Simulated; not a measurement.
# Magnetic order in a calculation of LiNiPO₄

LiNiPO₄ in the orthorhombic space group Pnma. Collinear spins, PBEsol+U. Arrows show the moments; their direction in space is only a way to draw them. Other atoms are drawn small. Thin lines mark a cell that repeats in the calculation.

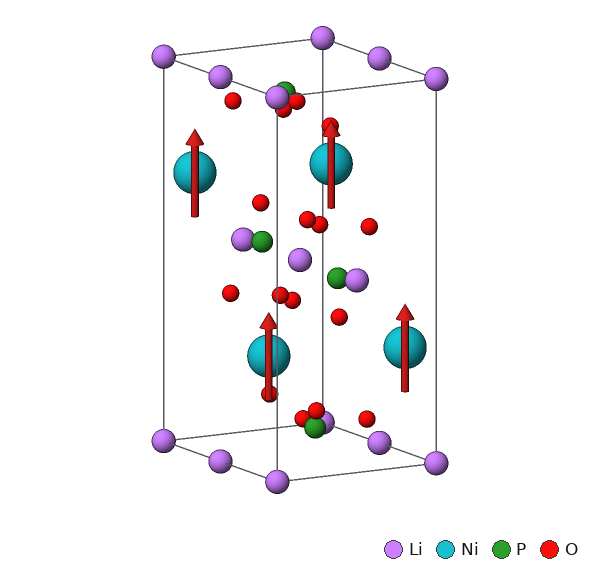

The Ni atoms carry 1.71 μB each, as the program attributes them to the atoms. All Ni moments point the same way: the order is ferromagnetic. One run doesn't tell whether another order has a lower energy.

Cost of the run (SCF, PBEsol+U, spin-polarised, LiNiPO4, 28 atoms, k-mesh 4×4×6, cutoff 420 eV): 3.9 s of wall time on 1 × NVIDIA GB200 with 32 threads of Arm Neoverse V2, shared host.
